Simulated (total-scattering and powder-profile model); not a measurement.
# Small-angle scattering by a nanoparticle of K₂LiAlH₆

A sphere 1.6 nm across, with 167 atoms, was cut from crystalline K₂LiAlH₆, and its scattering of X-rays was summed over all pairs of atoms. It lies in vacuum.

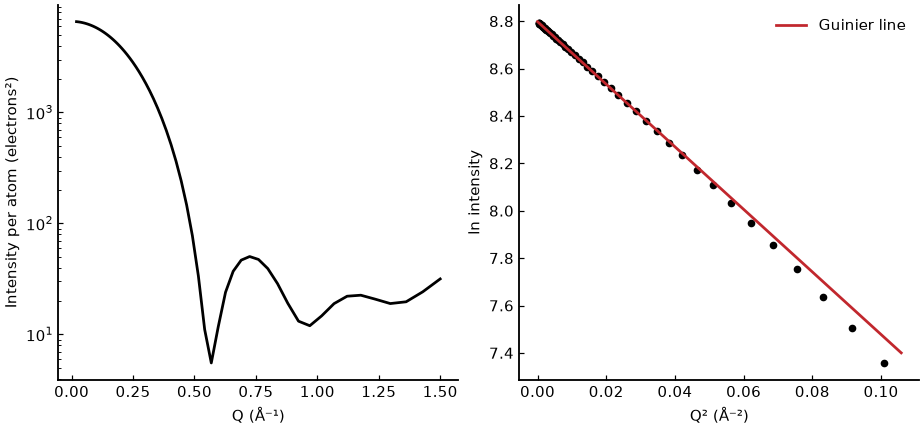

At small Q the intensity follows exp(−Q²R_g²/3). The slope of ln I against Q² is −13.2 Å², so R_g = √(3 × 13.2) = 6.3 Å; the atoms' positions give 6.1 Å. For a smooth sphere R_g = √(3/5) R, 6.2 Å for the radius of 8 Å. The first minimum, at 0.57 Å⁻¹, tells the size too: a sphere has it where QR = 4.49, so R = 7.9 Å. The run says nothing on whether this crystal structure is the stable one.

Values given without a source come from calculations.
